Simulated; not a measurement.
## Screening in PbI2 (P6_3mc)

How strongly does PbI2 (P6_3mc) screen? Routes: perturbation theory, a sum over states and the RPA step of G0W0.

Program: an electronic-structure code. Level of theory: linear response on LDA, plane waves, PAW. Results are calculated unless marked as measured.

### 1. The starting structure

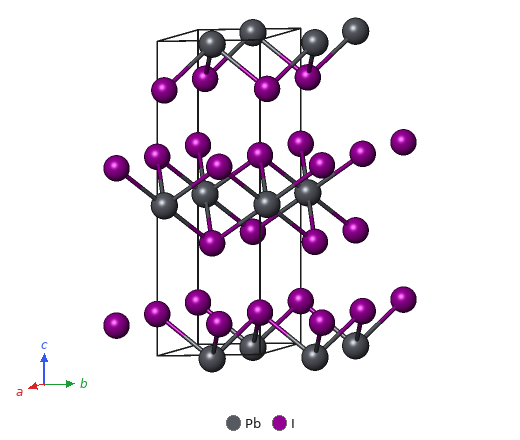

Start, viewed slightly off an axis; lead dark grey, iodine purple. 2×2×1 cells are drawn. Bonds to atoms that aren't drawn are left out. Some periodic images of atoms are drawn too.

Coordinates:

```cif
data_structure
_symmetry_space_group_name_H-M 'P6_3mc'
_symmetry_Int_Tables_number 186
_cell_length_a 4.5570
_cell_length_b 4.5570
_cell_length_c 13.9580
_cell_angle_alpha 90.000
_cell_angle_beta 90.000
_cell_angle_gamma 120.000
_cell_volume 251.02
loop_
_atom_site_label
_atom_site_type_symbol
_atom_site_symmetry_multiplicity
_atom_site_Wyckoff_symbol
_atom_site_fract_x
_atom_site_fract_y
_atom_site_fract_z
_atom_site_occupancy
Pb1 Pb 2 b 0.33333 0.66667 0.00000 1
I1 I 2 b 0.33333 0.66667 0.36700 1
I2 I 2 a 0.00000 0.00000 0.63300 1
```

The cell and positions come from the Crystallography Open Database and are kept as given unless a step says otherwise. This is not the form that PbI2 usually takes at ambient conditions. Spin-orbit coupling is left out unless a step names it. The default PAW set here is soft_2. Its files were made with PBE.

### 2. Response to a homogeneous field

ε∞ sets how strongly the crystal screens. Perturbation theory gives it with local fields and without a sum over empty bands.

This step: dielectric response by perturbation theory, LDA, plane waves, PAW.

Contents of input.yaml:

```yaml
crystal:
  lattice:
    - [4.557, 0.0, 0.0]
    - [-2.2785, 3.946477765, 0.0]
    - [0.0, 0.0, 13.958]
  atoms:
    - { symbol: Pb, position: [0.3333333333, 0.6666666667, 0.0] }
    - { symbol: Pb, position: [0.6666666667, 0.3333333333, 0.5] }
    - { symbol: I, position: [0.3333333333, 0.6666666667, 0.367] }
    - { symbol: I, position: [0.6666666667, 0.3333333333, 0.867] }
    - { symbol: I, position: [0.0, 0.0, 0.633] }
    - { symbol: I, position: [0.0, 0.0, 0.133] }
kpoints:
  mp_grid: { grid: [6, 6, 2] }
hamiltonian:
  xc: lda
scf:
  occupations: { method: fixed }
dielectric: {}
```

Run with:

```
> dft run input.yaml --threads 3 --pin off --max-ram 64512MiB --backend cuda --events-out ev --progress --plain --runs-dir out --devices 1 --max-vram 24GiB  # rebuilt from the run's record
```

Numbers of over 12 decimals in the logs are rounded to 6 here.

What it wrote:

```text
GPUs: using 1 of 1 available (devices: 1).
Engine: dft, x86_64-unknown-linux-gnu
Pseudopotentials: kind: paw
Pseudopotential: Pb, paw, valence charge 14, recommended cutoff 420 eV (normal), Pb.paw
Pseudopotential: I, paw, valence charge 17, recommended cutoff 420 eV (normal), I.paw
Functional definition: SPW92
  exchange = slater_x
  correlation = pw_c
device memory: the entry about to start is reckoned to put 4.0 GiB on a device that reports 61.9 GiB free (of which the cap on the GPU budget leaves the run 24.0 GiB)
GPU FFT provider: cuFFT
GPU libraries: cuBLAS 13.8.2, cuFFT 12.4.0, cuSOLVER 12.3.4
Crystal: 6 atoms, lattice volume = 251.022 Å³
Basis set: ecut = 420 eV, 4937 PW (Γ), exchange–correlation on 64×64×192 points (8 copies of the dense FFT grid, shifted against one another)
Bands: 58, of which v1, the nominal top of the filled ones, is band 48 counted from 1 (47 counted from 0)
Symmetry: 12 space group operations
k-points: 26 of 72 (irreducible under 2 space group operations, time reversal used)
Non-local potential: Pb, projectors of the file, l = 0: 2, l = 1: 2, l = 2: 2, l = 3: 2
Non-local potential: I, projectors of the file, l = 0: 2, l = 1: 2, l = 2: 2, l = 3: 2
PAW form: soft (Blöchl's): semilocal exchange-correlation on the pseudo side does not see the compensation charge
PAW frozen core: Pb, regenerated for the run's functional, and the local potential with it (the file was generated under x = pbe(κ = 0.804, μ = 0.219515), c = pbe(β = 0.066725))
PAW frozen core: I, regenerated for the run's functional, and the local potential with it (the file was generated under x = pbe(κ = 0.804, μ = 0.219515), c = pbe(β = 0.066725))
PAW one-centre angular grid: Pb, 590 points (default); XC on 64 Gauss nodes
PAW one-centre angular grid: I, 590 points (default); XC on 64 Gauss nodes
Initial density: superposition of atomic densities (neutral atoms: chi_scale 0, normalization atom), corrected by the library's trained network
Initial wavefunctions: pseudopotential atomic-orbital guess
GPU buffer pool allocated for 98304 grid points (all kernels)
GPU transforms: local potential and band sums: pruned to the plane-wave sphere, on 32×32×96
Functional: x = slater, c = lda
SCF iter   1: F=—  HF=-52631.615746 eV  |F-HF|=—  |Δ(HF+E_count)|=         —  Δρ=4.12e-3  dr2=3.38e-2  ethr=1.77e-3  ⟨swp⟩=5.0  Hψ=5369  notcnv=0  defer=197
preconditioner: auto → Resta (q_TF=auto, 2.324 Å⁻¹)  ε∞=2.7  [insulator: Δε(μ)=1.998 eV  Ē_g=13.301 eV  n_scr=52 (ndim 8)  ℏωp=17.5 eV  f_vac=0.120  ε∞_Penn≈2.7]
SCF iter   2: F=—  HF=-52631.607232 eV  |F-HF|=—  |Δ(HF+E_count)|=   8.51e-3  Δρ=2.12e-3  dr2=5.99e-3  ethr=3.52e-5  ⟨swp⟩=3.6  Hψ=2425  notcnv=0  defer=207
SCF iter   3: F=—  HF=-52631.606776 eV  |F-HF|=—  |Δ(HF+E_count)|=   4.56e-4  Δρ=3.91e-4  dr2=3.39e-4  ethr=6.24e-6  ⟨swp⟩=2.8  Hψ=2154  notcnv=0  defer=207
SCF iter   4: F=—  HF=-52631.607040 eV  |F-HF|=—  |Δ(HF+E_count)|=   2.64e-4  Δρ=9.46e-5  dr2=3.35e-5  ethr=3.53e-7  ⟨swp⟩=2.0  Hψ=2548  notcnv=0  defer=207
SCF iter   5: F=—  HF=-52631.606418 eV  |F-HF|=—  |Δ(HF+E_count)|=   6.22e-4  Δρ=2.49e-5  dr2=2.84e-6  ethr=3.49e-8  ⟨swp⟩=2.0  Hψ=1836  notcnv=0  defer=207
SCF iter   6: F=—  HF=-52631.606972 eV  |F-HF|=—  |Δ(HF+E_count)|=   5.55e-4  Δρ=8.77e-6  dr2=3.55e-7  ethr=2.96e-9  ⟨swp⟩=2.7  Hψ=2371  notcnv=0  defer=193
SCF iter   7: F=—  HF=-52631.606972 eV  |F-HF|=—  |Δ(HF+E_count)|=   1.30e-7  Δρ=2.64e-6  dr2=3.10e-8  ethr=3.70e-10  ⟨swp⟩=2.3  Hψ=2132  notcnv=0  defer=192
SCF iter   8: F=—  HF=-52631.606972 eV  |F-HF|=—  |Δ(HF+E_count)|=   9.28e-9  Δρ=7.69e-7  dr2=1.83e-9  ethr=3.23e-11  ⟨swp⟩=2.0  Hψ=2392  notcnv=0  defer=193
SCF iter   9: F=—  HF=-52631.606972 eV  |F-HF|=—  |Δ(HF+E_count)|=   1.21e-9  Δρ=1.92e-7  dr2=1.40e-10  ethr=1.91e-12  ⟨swp⟩=2.0  Hψ=2548  notcnv=0  defer=193
SCF iter  10: F=-52631.606972 eV  HF=-52631.606972 eV  |F-HF|=7.28e-12  |Δ(HF+E_count)|=  9.46e-11  Δρ=5.36e-8  dr2=1.43e-11  ethr=1.00e-12  ⟨swp⟩=14.5  Hψ=7131  notcnv=0
SCF 1 converged in 10 iterations: F = -52631.606972 eV  dr2 = 1.43e-11
  greatest PAW one-centre occupation: 1.000 electrons in one spin orbital (limit 2), on the I atom at site 3 (counted from 0), in its partial waves of l = 2
the response reads at least the filled bands of the reference SCF and the lowest empty band at each k-point, and that SCF's band table does not vouch for those bands. The notice of the band table in this run's record says why
device memory: the entry about to start is reckoned to put 0.1 GiB (of the 0.2 GiB reckoned in all, the device holds 0.2 GiB already) on a device that reports 62.2 GiB free (of which the cap on the GPU budget leaves the run 23.9 GiB)
device memory: the entry about to start is reckoned to put 2.7 GiB (of the 2.9 GiB reckoned in all, the device holds 0.2 GiB already) on a device that reports 62.2 GiB free (of which the cap on the GPU budget leaves the run 23.9 GiB)
DFPT response loops at Γ: preconditioner auto → Resta (q_TF=auto, 2.324 Å⁻¹)  ε∞=5.4 (no band partly filled); β = 1.00, the filter's whole step (`scf.mixing.beta` (0.50) is not read by the response loops at its default; to damp them type it under 1.00, their step now; it binds the ground state too); Broyden in place of MSR1
── the response to a field inside a basis, on 6×6×2 k-points: an SCF that follows is theirs, and a resumed run solves both again ──
device memory: the entry about to start is reckoned to put 0.5 GiB on a device that reports 57.1 GiB free (of which the cap on the GPU budget leaves the run 23.9 GiB)
GPU FFT provider: cuFFT
GPU libraries: cuBLAS 13.8.2, cuFFT 12.4.0, cuSOLVER 12.3.4
Bands: 49, of which v1, the nominal top of the filled ones, is band 48 counted from 1 (47 counted from 0)
k-points: 12 of 72 (irreducible under 4 space group operations, time reversal used)
Initial density: handed on by an earlier stage of this run
Initial wavefunctions: pseudopotential atomic-orbital guess (no wavefunctions were taken with the density)
GPU buffer pool allocated for 98304 grid points (all kernels)
GPU transforms: band sums: pruned to the plane-wave sphere, on 32×32×96
Eigensolver: Dense (12 Hₖ)
SCF iter   1: F=—  HF=-52631.387589 eV  |F-HF|=—  |Δ(HF+E_count)|=         —  Δρ=2.18e-4  dr2=4.93e-5  ethr=1.00e-1
preconditioner: auto → Resta (q_TF=auto, 2.324 Å⁻¹)  ε∞=3.3  [insulator: Δε(μ)=2.397 eV  Ē_g=11.487 eV  n_scr=52 (ndim 8)  ℏωp=17.5 eV  f_vac=0.109  ε∞_Penn≈3.3]
SCF iter   2: F=—  HF=-52631.387597 eV  |F-HF|=—  |Δ(HF+E_count)|=   7.66e-6  Δρ=1.20e-4  dr2=1.88e-5  ethr=5.13e-8
SCF iter   3: F=—  HF=-52631.387604 eV  |F-HF|=—  |Δ(HF+E_count)|=   7.58e-6  Δρ=1.71e-5  dr2=8.67e-7  ethr=1.96e-8
SCF iter   4: F=—  HF=-52631.387605 eV  |F-HF|=—  |Δ(HF+E_count)|=   2.75e-7  Δρ=4.58e-6  dr2=1.01e-7  ethr=9.03e-10
SCF iter   5: F=-52631.387605 eV  HF=-52631.387605 eV  |F-HF|=1.35e-9  |Δ(HF+E_count)|=   4.66e-8  Δρ=1.37e-6  dr2=1.21e-8  ethr=1.05e-10
SCF 1 converged in 5 iterations: F = -52631.387605 eV  dr2 = 1.21e-8
  greatest PAW one-centre occupation: 1.000 electrons in one spin orbital (limit 2), on the I atom at site 2 (counted from 0), in its partial waves of l = 2
device memory: the entry about to start is reckoned to put 0.1 GiB (of the 0.2 GiB reckoned in all, the device holds 0.1 GiB already) on a device that reports 60.9 GiB free (of which the cap on the GPU budget leaves the run 23.8 GiB)
device memory: the entry about to start is reckoned to put 3.0 GiB (of the 3.1 GiB reckoned in all, the device holds 0.1 GiB already) on a device that reports 61.3 GiB free (of which the cap on the GPU budget leaves the run 23.6 GiB)
DFPT response loops at Γ: preconditioner auto → Resta (q_TF=auto, 2.324 Å⁻¹)  ε∞=5.0 (no band partly filled); β = 1.00, the filter's whole step (`scf.mixing.beta` (0.50) is not read by the response loops at its default; to damp them type it under 1.00, their step now; it binds the ground state too); Broyden in place of MSR1
SCF converged after 10 iterations
Free energy (F): -52631.606972 eV
Harris-Foulkes:  -52631.606972 eV  (|F-HF|=7.28e-12)
Internal energy: -52631.606972 eV  (E = F + TS)
E sigma→0 (E₀):  -52631.606972 eV
Fermi energy:    4.856328 eV
--- Per-component energies (eV) ---
  E_band       = -1769.568453
  E_kinetic    = 1332.463023
  E_local      = -11014.984667  (includes V_loc(G=0)·N_el)
  E_nonlocal   = 363.954542
  E_hartree    = 5335.237923
  E_xc         = -947.654624
  E_vxc        = -781.472697  (∫ρ·V_xc dr)
  E_paw        = -38837.951674  (= ΣΔE_a)
  E_vpaw       = -2340.004585  (= ΣTr[D̂ρ^β])
  E_aug_tail   = 0.000309  (compensation charges beyond the density's cutoff)
  E_ewald      = -8865.641237
  E_core_change = 2.969433  (= ΣΔE_core)
  E_smearing   = -0.000000  (= −TS)
  E_closure    = 0.000000  (closes the sum)
  Σ components = -52631.606972   (vs F -52631.606972, Δ=0.00e0)
--- Band table (eV; the first three rows and the last of 26) ---
  k-point 0: bands = [... 44 lower, 4.1120, 4.1157, 4.1157, 4.8563, 6.8877, 7.1381, 7.9426, 7.9426, ... 6 higher]
  k-point 1: bands = [... 44 lower, 4.0475, 4.0475, 4.5634, 4.5634, 7.0137, 7.0137, 7.9915, 7.9915, ... 6 higher]
  k-point 2: bands = [... 44 lower, 4.1730, 4.2325, 4.5185, 4.6826, 7.3646, 7.6644, 8.0634, 8.1708, ... 6 higher]
  k-point 25: bands = [... 44 lower, 3.9069, 3.9069, 4.4709, 4.4709, 8.0714, 8.0714, 8.5743, 8.5743, ... 6 higher]
--- Dielectric response (ions clamped): 3 representative field directions + reference, inside a basis on a mesh of 72 k-points (Σ response iterations 18) ---
  ε∞ (high-frequency dielectric tensor):
        6.907313     0.000000     0.000000
        0.000000     6.907313     0.000000
        0.000000     0.000000     5.188261
  Born effective charges Z* (e; rows j = field, columns β = displacement):
    site 0:
         4.05137   -0.00000    0.00000
         0.00000    4.05137    0.00000
         0.00000    0.00000    1.82362
    site 1:
         4.05137   -0.00000    0.00000
         0.00000    4.05137    0.00000
         0.00000    0.00000    1.82362
    site 2:
        -2.01214    0.00000   -0.00000
        -0.00000   -2.01214   -0.00000
        -0.00000   -0.00000   -0.89684
    site 3:
        -2.01214    0.00000    0.00000
        -0.00000   -2.01214   -0.00000
        -0.00000   -0.00000   -0.89684
    site 4:
        -2.03923    0.00000   -0.00000
        -0.00000   -2.03923   -0.00000
        -0.00000   -0.00000   -0.92678
    site 5:
        -2.03923   -0.00000   -0.00000
        -0.00000   -2.03923   -0.00000
        -0.00000   -0.00000   -0.92678
  Z* charge neutrality: 3.005e-2 e pre-enforcement
  solved inside a basis spanned on kpoints, on 6×6×2 k-points, its susceptibility summed on 12×12×4: ε∞ is read to err by 2.6e-2, Z* by 3.5e-2 e (field_mesh: kpoints solves on kpoints); Z* is corrected for what the basis lacks
```

Run time: 43 s. Hardware: 1 × NVIDIA H100 80GB HBM3 (shared by 3 runs) with 3 threads of AMD EPYC 7R13 (Zen 3), shared host; peak memory 2.7 GiB.

In the SCF lines HF is the Harris–Foulkes energy and dr2 the Hartree energy of the density residual, in eV; the loop may stop once dr2 is under the threshold and the program's other checks hold. Hψ counts applications of the Hamiltonian.

Numbers from this step:

| Property | Result |
| --- | --- |
| stated error of ε∞ | 0.026 |

One over ε∞ averages 0.16, under the quarter of exact exchange in PBE0, which by this rule of thumb may open the gap too far.

High-frequency dielectric tensor:

```
6.91 0.00 0.00
0.00 6.91 0.00
0.00 0.00 5.19
```

Born effective charge (e), principal values of the symmetric part by kind of site:

```
atom  atoms with these values    low  middle   high   mean
 Pb1                        2   1.82    4.05   4.05   3.31
  I3                        2  -2.01   -2.01  -0.90  -1.64
  I5                        2  -2.04   -2.04  -0.93  -1.67
```

In full for I3:

```
-2.01  0.00  0.00
 0.00 -2.01  0.00
 0.00  0.00 -0.90
```

### 3. Independent-particle spectrum

The independent-particle spectrum shows where the oscillator strength lies, before excitons and local fields.

This step: independent-particle optics on LDA, plane waves, PAW.

input.yaml: that of step 2 with these lines changed.

```diff
@@ -18,2 +18,4 @@
   occupations: { method: fixed }
-dielectric: {}
+  n_extra_bands: 172
+output:
+  optics: { e_range: [0, 25], de: 0.1, sigma: 0.2 }
```

What it wrote:

```text
[...]
GPUs: using 1 of 1 available (devices: 1).
[...]
GPU FFT provider: cuFFT
GPU libraries: cuBLAS 13.8.2, cuFFT 12.4.0, cuSOLVER 12.3.4
Crystal: 6 atoms, lattice volume = 251.022 Å³
Basis set: ecut = 420 eV, 4937 PW (Γ)
Bands: 220, of which v1, the nominal top of the filled ones, is band 48 counted from 1 (47 counted from 0)
Symmetry: 12 space group operations
[...]
k-points: 14 of 72
[...]
GPU buffer pool allocated for 98304 grid points (all kernels)
[...]
SCF iter   1: F=—  HF=-52631.617468 eV  |F-HF|=—  |Δ(HF+E_count)|=         —  Δρ=3.94e-3  dr2=2.55e-2  ethr=1.77e-3  ⟨swp⟩=4.8  Hψ=10393  notcnv=0  defer=2374
[...]
SCF iter  10: F=-52631.606971 eV  HF=-52631.606971 eV  |F-HF|=7.28e-12  |Δ(HF+E_count)|=  3.64e-11  Δρ=5.44e-8  dr2=9.36e-12  ethr=1.00e-12  ⟨swp⟩=18.4  Hψ=35358  notcnv=0
SCF 1 converged in 10 iterations: F = -52631.606971 eV  dr2 = 9.36e-12
[...]
Optics k sum: 0 of 14 k-points
Optics k sum: 1 of 14 k-points
[...]
Optics k sum: 14 of 14 k-points
[...]
SCF converged after 10 iterations
Free energy (F): -52631.606971 eV
[...]
Internal energy: -52631.606971 eV  (E = F + TS)
E sigma→0 (E₀):  -52631.606971 eV
Fermi energy:    4.856329 eV
[...]
--- Band table (eV; the first three rows and the last of 14) ---
  k-point 0: bands = [... 44 lower, 4.1120, 4.1157, 4.1157, 4.8563, 6.8877, 7.1381, 7.9426, 7.9426, ... 168 higher]
  k-point 1: bands = [... 44 lower, 4.0475, 4.0475, 4.5634, 4.5634, 7.0137, 7.0137, 7.9915, 7.9915, ... 168 higher]
  k-point 2: bands = [... 44 lower, 4.1730, 4.2325, 4.5185, 4.6826, 7.3646, 7.6644, 8.0634, 8.1708, ... 168 higher]
  k-point 13: bands = [... 44 lower, 3.6816, 3.6816, 4.4486, 4.4486, 8.4663, 8.4663, 8.5255, 8.5255, ... 168 higher]
```

Elapsed: 59 s, on 1 × NVIDIA H100 80GB HBM3 (shared by 3 runs) with 3 threads; peak memory 2.7 GiB.

This step gave:

```
ε∞ without local fields (xx, yy, zz)                                   : 7.707, 7.707, 7.358
electrons in the f-sum (xx, yy, zz)                                    : 95.31, 95.31, 95.28
bands in the explicit sum (the static value is completed to all bands) : 220
```

The sum gives ε∞ = 7.71 and 7.36 without local fields.

The ε₂ has structure finer than the step of the table below, so its rows give means over 2 eV, whole bins alone (the curve runs from 0 to 25 eV). Peaks (eV: height): xx=yy 3.6: 19.3, 7.5: 5.64; zz 4.4: 18.3, 8.2: 4.96.

Independent particles, no local fields, Gaussian width 0.2 eV. Table of ε₂ by photon energy; means over each step:

```
photon energy (eV)  xx=yy     zz
                 2  0.621  0.557
                 4   13.8   13.3
                 6   2.58   2.35
                 8   3.67   3.87
                10   2.27   2.47
                12   1.20   1.11
                14  0.572  0.580
                16  0.529  0.423
                18  0.307  0.332
                20  0.503  0.481
                22  0.127  0.140
                24  0.137  0.145
```

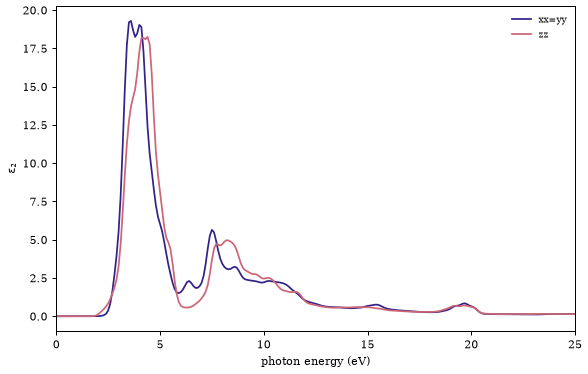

ε₂ against photon energy.

[end of part 1 of 2]

[Paths, hosts, dates, memory and timing lines, banners, echoed tables and standing remarks are left out of the program output.]

[Logs are printed without paths, hosts, clocks, repeated set-up lines and the standing remarks that a program may print on its own settings, such as how far it seeks lower states.]

[Runs of the session that timed out or met a known fault of the program may be left out.]

[Cells called generated may have been cut or substituted from an entry of the Crystallography Open Database or the Materials Project.]

[Hosts, paths, dates, database ids (printed as entryN), source tags and the programs' standing remarks are cut or masked in the printed files.]
